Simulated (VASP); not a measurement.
## LaFeAsO: structure and properties in VASP

Aim: relax LaFeAsO with optB86b-vdW + U, compute its properties on that cell and hold them against experiment. The steps: relaxing cell and atoms (optB86b-vdW + U), second relaxation, single point with fields (optB86b-vdW + U), bands along the symmetry lines (optB86b-vdW + U), total and projected DOS (optB86b-vdW + U), volume scan with optB86b-vdW + U, fit for optB86b-vdW + U, independent-particle dielectric function (optB86b-vdW + U) and ionic relaxation at fixed cell (optB86b-vdW + U), changed input. The start is a cell from a database of measured crystal structures.

Calculated with VASP 6.6.1; optB86b-vdW, DFT+U (Fe d 5 eV), spin-polarised from a ferromagnetic start; plane waves and PAW (La, Fe, As, O).

The experiments to compare with:

For LaOFeAs, tetragonal ZrCuSiAs-type (undoped polycrystalline, 175 K), “Magnetic Order versus superconductivity in the Iron-based layered La(O1-xFx)FeAs systems” (2008, arxiv:0804.0795) gives, by neutron powder diffraction, Rietveld: lattice constant a (a, tetragonal phase) 4.03007 ± 9e-05 Å; lattice constant c (c, tetragonal phase) 8.7368 ± 0.0002 Å.

Report form: the programs' logs are mostly left out.

## Step 1: Set-up

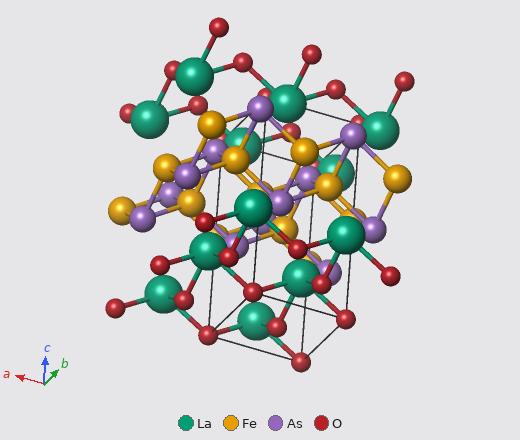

The cell as given, from a free direction (lanthanum teal, iron orange, arsenic purple, oxygen red). 2×2×1 cells are drawn. Some periodic images of atoms are drawn too.

## Step 2: Relaxing cell and atoms (optB86b-vdW + U)

Properties are meant for the cell that this level of theory prefers, so cell and atoms are relaxed first (ISIF = 3) until forces and stress are small; EDIFFG sets the threshold. optB86b-vdW pairs nonlocal correlation with a less repulsive exchange of B86b form. LUSE_VDW switches on a nonlocal correlation term for dispersion. A Hubbard U penalises fractional filling of the localised shell, which semilocal functionals favour.

The input, INCAR:

```
SYSTEM = LaFeAsO
PREC = Accurate
ENCUT = 520
EDIFF = 1E-06
NELM = 150
ISMEAR = 0
SIGMA = 0.05
LREAL = .FALSE.
ALGO = Normal
GGA = MK
AGGAC = 0
LUSE_VDW = .TRUE.
PARAM1 = 0.1234
PARAM2 = 1
LASPH = .TRUE.
NBANDS = 46
ISPIN = 2
MAGMOM = 0 0 3 3 0 0 0 0
LDAU = .TRUE.
LDAUTYPE = 2
LDAUL = -1 2 -1 -1
LDAUU = 0 5 0 0
LDAUJ = 0 0 0 0
LDAUPRINT = 1
LMAXMIX = 6
AMIX = 0.2
BMIX = 1E-04
AMIX_MAG = 0.8
BMIX_MAG = 1E-04
LORBIT = 11
LWAVE = .FALSE.
LCHARG = .FALSE.
KPAR = 4
IBRION = 2
NSW = 60
ISIF = 3
EDIFFG = -0.01
```

The input, POSCAR:

```
LaFeAsO
1.0
    4.0353300000      0.0000000000      0.0000000000
    0.0000000000      4.0353300000      0.0000000000
    0.0000000000      0.0000000000      8.7409000000
La Fe As O
2 2 2 2
Direct
    0.5000000000      0.0000000000      0.1415400000
    0.0000000000      0.5000000000      0.8584600000
    0.0000000000      0.0000000000      0.5000000000
    0.5000000000      0.5000000000      0.5000000000
    0.5000000000      0.0000000000      0.6512000000
    0.0000000000      0.5000000000      0.3488000000
    0.0000000000      0.0000000000      0.0000000000
    0.5000000000      0.5000000000      0.0000000000
```

The input, KPOINTS:

```
Automatic mesh
0
Gamma
6 6 3
0 0 0
```

PAW data sets: La, Fe, As and O (PBE family, release 64).

Started as:

```console
$ mpirun -np 4 vasp_std
```

Wall time 25 min (4 MPI ranks of AMD EPYC 9R45, shared host); peak memory 3.1 GiB.

The magnetic state follows from one typed start and may not be the lowest. The k-mesh is coarse for a metal. The PAW data sets were made with PBE, which is usual practice but a small mismatch for other functionals. The run keeps the 16 symmetry operations of its start, so it cannot find a distortion of lower symmetry.

Step by step:

```csv
step,energy less that of the first step (eV),largest force (eV/Å),pressure (GPa),volume (Å³)
1,0.0000,2.3348,7.73,142.34
2,-0.4130,1.5170,-5.10,160.77
3,-0.4733,1.2187,-2.14,155.41
4,-0.7039,0.5118,-0.79,154.27
5,-0.7444,0.2952,0.18,153.59
6,-0.7445,0.3301,0.26,153.55
7,-0.7562,0.0916,-0.45,154.14
8,-0.7564,0.0592,-0.54,154.22
9,-0.7590,0.0638,0.15,152.81
10,-0.7591,0.0649,0.05,153.02
11,-0.7596,0.0414,-0.03,153.03
12,-0.7596,0.0388,-0.03,153.04
13,-0.7598,0.0153,0.05,152.94
14,-0.7598,0.0105,0.02,152.92
15,-0.7598,0.0063,0.11,152.87
16,-0.7598,0.0060,0.08,152.90
17,-0.7598,0.0108,-0.04,153.09
18,-0.7598,0.0067,0.01,153.04
```

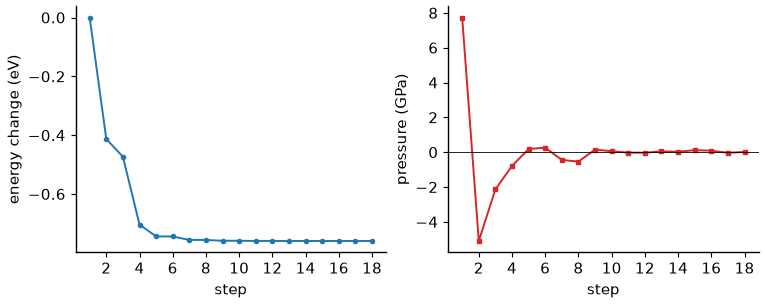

Energy and pressure along the relaxation.

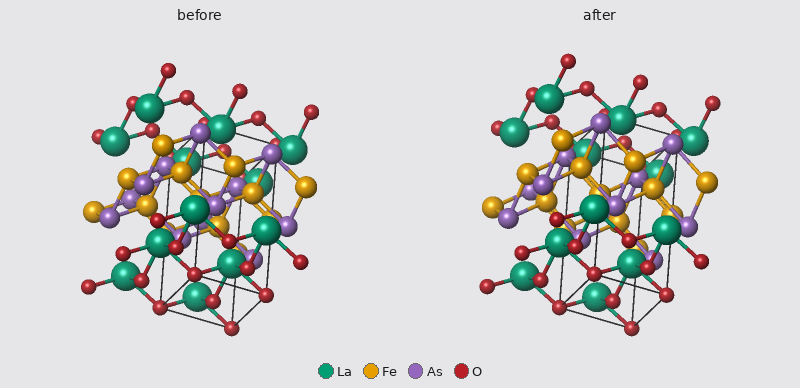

The structure before and after the relaxation, drawn at the same scale.

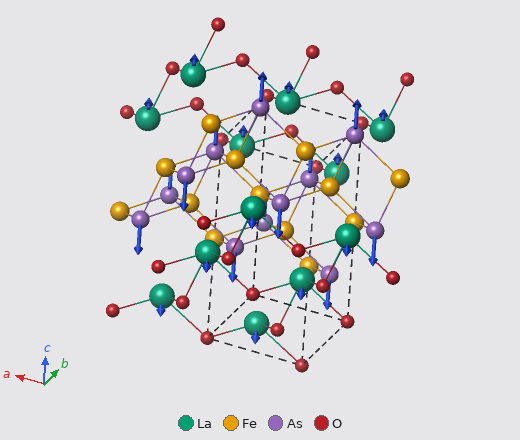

Displacements in the relaxation, exaggerated, measured against the changing cell; the longest in the cell stands for 0.22 Å. 2×2×1 cells are drawn. Some periodic images of atoms are drawn too.

```csv
"conventional cell, symmetrised",before,after,change
a (Å),4.035,4.075,+1.0 %
b (Å),4.035,4.075,+1.0 %
c (Å),8.741,9.214,+5.4 %
volume (Å³/atom),17.79,19.13,+7.5 %
```

The atoms that moved most (Å, as changes of fractional coordinates times the final cell):

```csv
atom,dx,dy,dz,length
As6,0.000,0.000,-0.220,0.220
As5,0.000,0.000,0.220,0.220
La2,0.000,0.000,0.087,0.087
La1,0.000,0.000,-0.087,0.087
```

Final coordinates:

```xyz
8
Lattice="4.0754 0.0000 0.0000 0.0000 4.0754 0.0000 0.0000 0.0000 9.2143" Properties=species:S:1:pos:R:3 pbc="T T T"
La    2.0377    0.0000    1.2169
La    0.0000    2.0377    7.9974
Fe    0.0000    0.0000    4.6072
Fe    2.0377    2.0377    4.6072
As    2.0377    0.0000    6.2200
As    0.0000    2.0377    2.9944
O     0.0000    0.0000    0.0000
O     2.0377    2.0377    0.0000
```

This step gave:

```yaml
electrons: 60
bands: 46
irreducible_k_points: 20
symmetry_operations: 16
free_energy_toten: -39.09 eV
energy_at_zero_smearing: -39.09 eV
fermi_energy: 6.221 eV
pressure: 0.01355 GPa
moment_of_the_cell_from_the_last_line_of_the_log: 7.509 μB
metallic: yes
scf_cycles_over_all_ionic_steps: 169
```

Spin moment in the PAW sphere by atom:

```csv
atom,spin moment in the PAW sphere (μB)
La1,0.01
La2,0.01
Fe3,3.58
Fe4,3.58
As5,0.01
As6,0.01
O7,0.01
O8,0.01
```

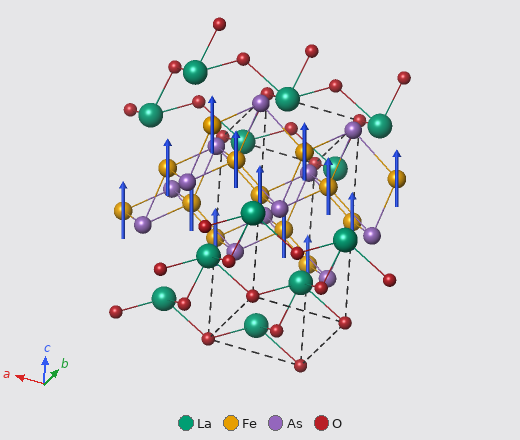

Spin moment in the PAW sphere as arrows, the longest 3.58 μB. Up and down stand for the sign. Arrows give size and sign along the axis of quantisation, drawn up and down the page. 2×2×1 cells are drawn. Some periodic images of atoms are drawn too.

It ends with a largest force of 0.007 eV/Å and a pressure of 0.01 GPa. The volume lies +7.5 % from that of the database's start.

## Step 3: Second relaxation

A relaxation keeps the plane waves of the cell it began with, so it is repeated from the new cell, on a basis made for it.

INCAR is that of step 2.

The input, POSCAR:

```
LaFeAsO
1.0
    4.0753991205      0.0000000000      0.0000000000
    0.0000000000      4.0753991205      0.0000000000
    0.0000000000      0.0000000000      9.2143177389
La Fe As O
2 2 2 2
Direct
    0.5000000000      0.0000000000      0.1320704052
    0.0000000000      0.5000000000      0.8679295948
    0.0000000000      0.0000000000      0.5000000000
    0.5000000000      0.5000000000      0.5000000000
    0.5000000000      0.0000000000      0.6750326243
    0.0000000000      0.5000000000      0.3249673757
    0.0000000000      0.0000000000      0.0000000000
    0.5000000000      0.5000000000      0.0000000000
```

KPOINTS is that of step 2.

Started as:

```console
$ mpirun -np 4 vasp_std
```

Elapsed: 7.2 min, on 4 MPI ranks; peak memory 3.1 GiB; 29 min of CPU time.

Little changed from the start: no atom moved by 0.005 Å and no cell edge by 0.1 %.

This step gave:

* free energy (TOTEN): -39.10 eV
* energy at zero smearing: -39.10 eV
* Fermi energy: 6.215 eV
* pressure: -0.004370 GPa
* SCF cycles over all ionic steps: 49

It ends with a largest force of 0.003 eV/Å and a pressure of 0.00 GPa. The volume moved by only 0.08 %, so the volume is settled.

## Step 4: Single point with fields (optB86b-vdW + U)

The relaxed cell gets a fresh self-consistent run, on a basis set for its own volume, to fix the density and to check the remaining stress.

INCAR, as its differences from that of step 3:

```diff
@@ -31,7 +31,5 @@
 LWAVE = .FALSE.
-LCHARG = .FALSE.
-KPAR = 4
-IBRION = 2
-NSW = 60
-ISIF = 3
-EDIFFG = -0.01
+LCHARG = .TRUE.
+ISIF = 2
+LELF = .TRUE.
+LVHAR = .TRUE.
```

The input, POSCAR:

```
LaFeAsO
1.0
    4.0754417468      0.0000000000      0.0000000000
    0.0000000000      4.0754417468      0.0000000000
    0.0000000000      0.0000000000      9.2213156343
La Fe As O
2 2 2 2
Direct
    0.5000000000      0.0000000000      0.1319873081
    0.0000000000      0.5000000000      0.8680126919
    0.0000000000      0.0000000000      0.5000000000
    0.5000000000      0.5000000000      0.5000000000
    0.5000000000      0.0000000000      0.6750568421
    0.0000000000      0.5000000000      0.3249431579
    0.0000000000      0.0000000000      0.0000000000
    0.5000000000      0.5000000000      0.0000000000
```

KPOINTS is that of step 3.

Started as:

```console
$ mpirun -np 4 vasp_std
```

Run time: 2.5 min. Hardware: 4 MPI ranks; peak memory 1.4 GiB.

With spin, VASP writes an ELF for each channel.

Numbers from this step:

```
SCF cycles                                        : 26
bands                                             : 48
pressure                                          : 0.004978 GPa
moment of the cell, from the last line of the log : 7.508 μB
```

Valence electrons inside each PAW sphere by angular momentum. Sphere charges, by row:

```csv
atom,s (e),p (e),d (e),f (e),tot (e)
La1,2.008,5.676,0.652,0.238,8.574
La2,2.008,5.676,0.652,0.238,8.574
Fe3,0.372,0.381,6.054,0,6.806
Fe4,0.372,0.381,6.054,0,6.806
As5,1.212,1.598,0.021,0,2.832
As6,1.212,1.598,0.021,0,2.832
O7,1.565,3.462,0,0,5.027
O8,1.565,3.462,0,0,5.027
```

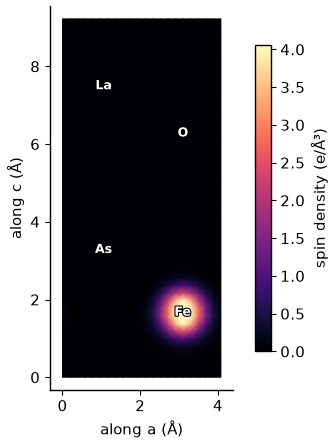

Spin density in the ac plane at fractional y = 0.000, with atoms of La and Fe and As and O within 0.2 Å of it. The map starts off the cell's origin, so that atoms lie inside it.

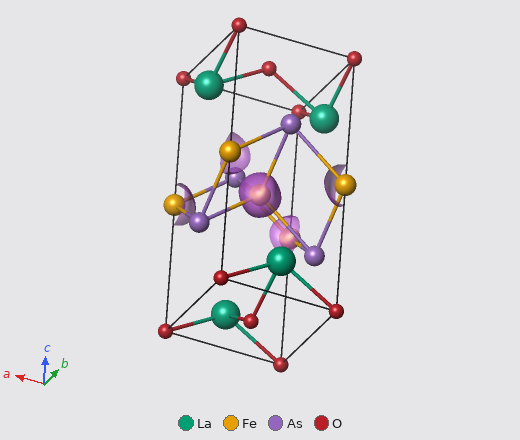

Surface of spin density = 0.75 e/Å³, which holds about 70 % of the integral of its size.

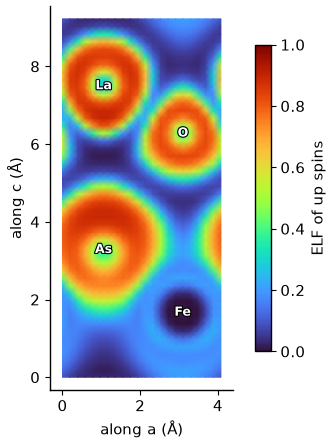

ELF of up spins in the ac plane at fractional y = 0.000, with atoms of La and Fe and As and O within 0.2 Å of it. It is the smooth field of the valence electrons, not physical close to the nuclei. The map starts off the cell's origin, so that atoms lie inside it.

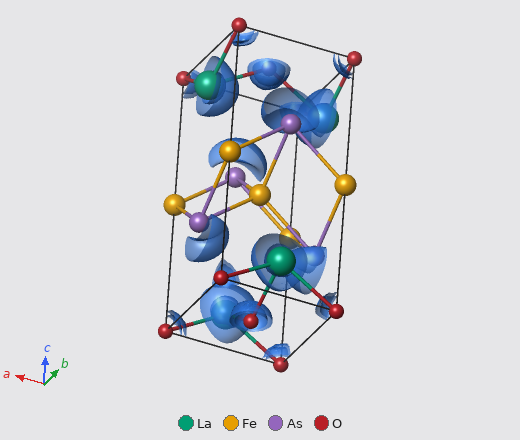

Surface of ELF of up spins = 0.82.

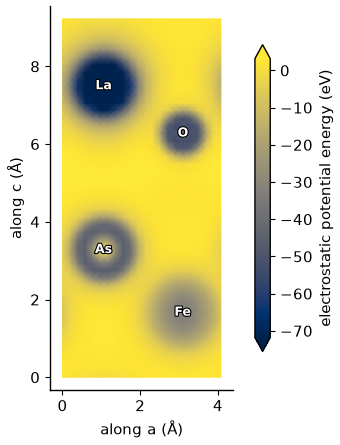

Electrostatic potential energy in the ac plane at fractional y = 0.000, with atoms of La and Fe and As and O within 0.2 Å of it. With pseudopotentials it is smooth inside the atoms' cores, unlike the true potential. The map starts off the cell's origin, so that atoms lie inside it.

In this run the pressure is 0.00 GPa, small enough to go on.

## Step 5: Bands along the symmetry lines (optB86b-vdW + U)

The mesh alone shows little of the dispersion and can miss band extrema, so KPOINTS_OPT adds a path through the symmetry points after the self-consistent cycle.

INCAR, as its differences from that of step 4:

```diff
@@ -15,5 +15,5 @@
 LASPH = .TRUE.
-NBANDS = 46
+NBANDS = 59
 ISPIN = 2
-MAGMOM = 0 0 3 3 0 0 0 0
+MAGMOM = 0.015 0.015 3.584 3.584 0.013 0.013 0.007 0.007
 LDAU = .TRUE.
@@ -31,5 +31,3 @@
 LWAVE = .FALSE.
-LCHARG = .TRUE.
-ISIF = 2
-LELF = .TRUE.
-LVHAR = .TRUE.
+LCHARG = .FALSE.
+KPAR = 4
```

POSCAR is that of step 4.

KPOINTS is that of step 4.

The input, KPOINTS_OPT:

```
Line mode
12
Line-mode
Reciprocal
  0.00000000   0.00000000   0.00000000 GAMMA
  0.00000000   0.50000000   0.00000000 X

  0.00000000   0.50000000   0.00000000 X
  0.50000000   0.50000000   0.00000000 M

  0.50000000   0.50000000   0.00000000 M
  0.00000000   0.00000000   0.00000000 GAMMA

  0.00000000   0.00000000   0.00000000 GAMMA
  0.00000000   0.00000000   0.50000000 Z

  0.00000000   0.00000000   0.50000000 Z
  0.00000000   0.50000000   0.50000000 R

  0.00000000   0.50000000   0.50000000 R
  0.50000000   0.50000000   0.50000000 A

  0.50000000   0.50000000   0.50000000 A
  0.00000000   0.00000000   0.50000000 Z

  0.00000000   0.50000000   0.00000000 X
  0.00000000   0.50000000   0.50000000 R

  0.50000000   0.50000000   0.00000000 M
  0.50000000   0.50000000   0.50000000 A
```

Started as:

```console
$ mpirun -np 4 vasp_std
```

Elapsed: 7.8 min, on 4 MPI ranks; peak memory 3.2 GiB; 31 min of CPU time.

Spin-orbit coupling is off here; with elements this heavy it splits and shifts levels by tenths of an eV or more.

This step gave:

```
SCF cycles : 27
bands      : 59
pressure   : 0.01002 GPa
```

Spin up. Electronic bands along the path, in eV, zero at the Fermi level; # counts the bands kept:

```csv
point,#19,#20,#21,#22,#23,#24,#25,#26
Γ,-1.43,-0.22,0.39,0.39,1.66,1.95,2.24,2.30
X,-1.19,-1.19,-0.28,-0.28,2.32,2.32,2.53,2.53
M,-2.59,-2.59,-2.26,-2.26,2.04,2.04,2.63,2.63
Γ,-1.43,-0.22,0.39,0.39,1.66,1.95,2.24,2.30
Z,-1.31,-0.99,0.26,0.26,1.79,2.00,2.11,2.71
R,-1.04,-1.04,-0.26,-0.26,2.30,2.30,2.56,2.56
A,-2.67,-2.67,-2.06,-2.06,2.22,2.22,2.87,2.87
Z,-1.31,-0.99,0.26,0.26,1.79,2.00,2.11,2.71
jump to X,-1.19,-1.19,-0.28,-0.28,2.32,2.32,2.53,2.53
R,-1.04,-1.04,-0.26,-0.26,2.30,2.30,2.56,2.56
jump to M,-2.59,-2.59,-2.26,-2.26,2.04,2.04,2.63,2.63
A,-2.67,-2.67,-2.06,-2.06,2.22,2.22,2.87,2.87
```

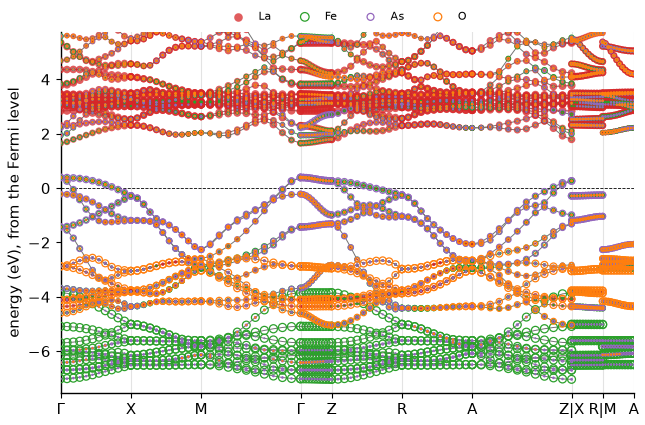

Electronic bands along the path; dots are coloured as in the legend, and their area grows with the weight.

Spin down. Electronic bands along the path, in eV, zero at the Fermi level; # counts the bands kept:

```csv
point,#11,#12,#13,#14,#15,#16,#17,#18
Γ,-1.57,-1.52,-1.52,-1.39,0.64,0.78,1.00,1.79
X,-2.01,-2.01,-0.94,-0.94,0.91,0.91,1.64,1.64
M,-2.07,-2.07,-1.93,-1.93,-0.25,-0.25,1.77,1.77
Γ,-1.57,-1.52,-1.52,-1.39,0.64,0.78,1.00,1.79
Z,-1.69,-1.40,-1.40,-1.39,0.42,0.97,1.02,1.79
R,-1.92,-1.92,-0.97,-0.97,0.87,0.87,1.66,1.66
A,-1.93,-1.93,-1.92,-1.92,-0.30,-0.30,1.77,1.77
Z,-1.69,-1.40,-1.40,-1.39,0.42,0.97,1.02,1.79
jump to X,-2.01,-2.01,-0.94,-0.94,0.91,0.91,1.64,1.64
R,-1.92,-1.92,-0.97,-0.97,0.87,0.87,1.66,1.66
jump to M,-2.07,-2.07,-1.93,-1.93,-0.25,-0.25,1.77,1.77
A,-1.93,-1.93,-1.92,-1.92,-0.30,-0.30,1.77,1.77
```

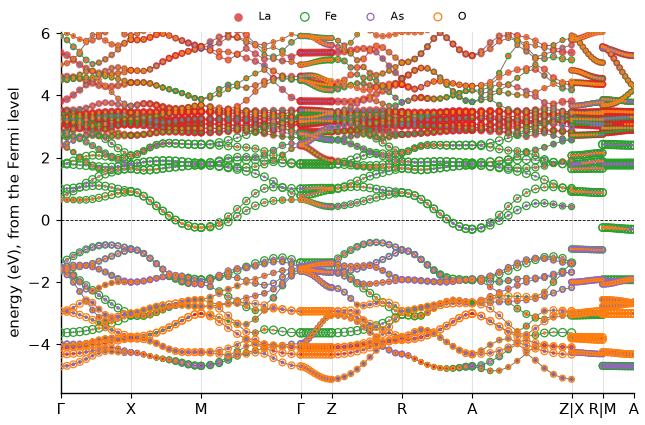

Electronic bands along the path; dots are coloured as in the legend, and their area grows with the weight.

There is no gap at this level.

(Part 1 of 3 ends here.)

[Lines on the potential files, build, host, timing and source positions are cut from VASP's logs without a mark.]

[Logs are printed without paths, hosts, clocks, repeated set-up lines and the standing remarks that a program may print on its own settings, such as how far it seeks lower states.]

[Hosts, paths, dates, database ids (printed as entryN), source tags and the programs' standing remarks are cut or masked in the printed files.]

[A measured line is paired with the nearest computed mode of its activity, which favours agreement.]

[In band tables of VASP the shares of atoms and orbitals are scaled to a sum of 1 inside the atoms' spheres.]
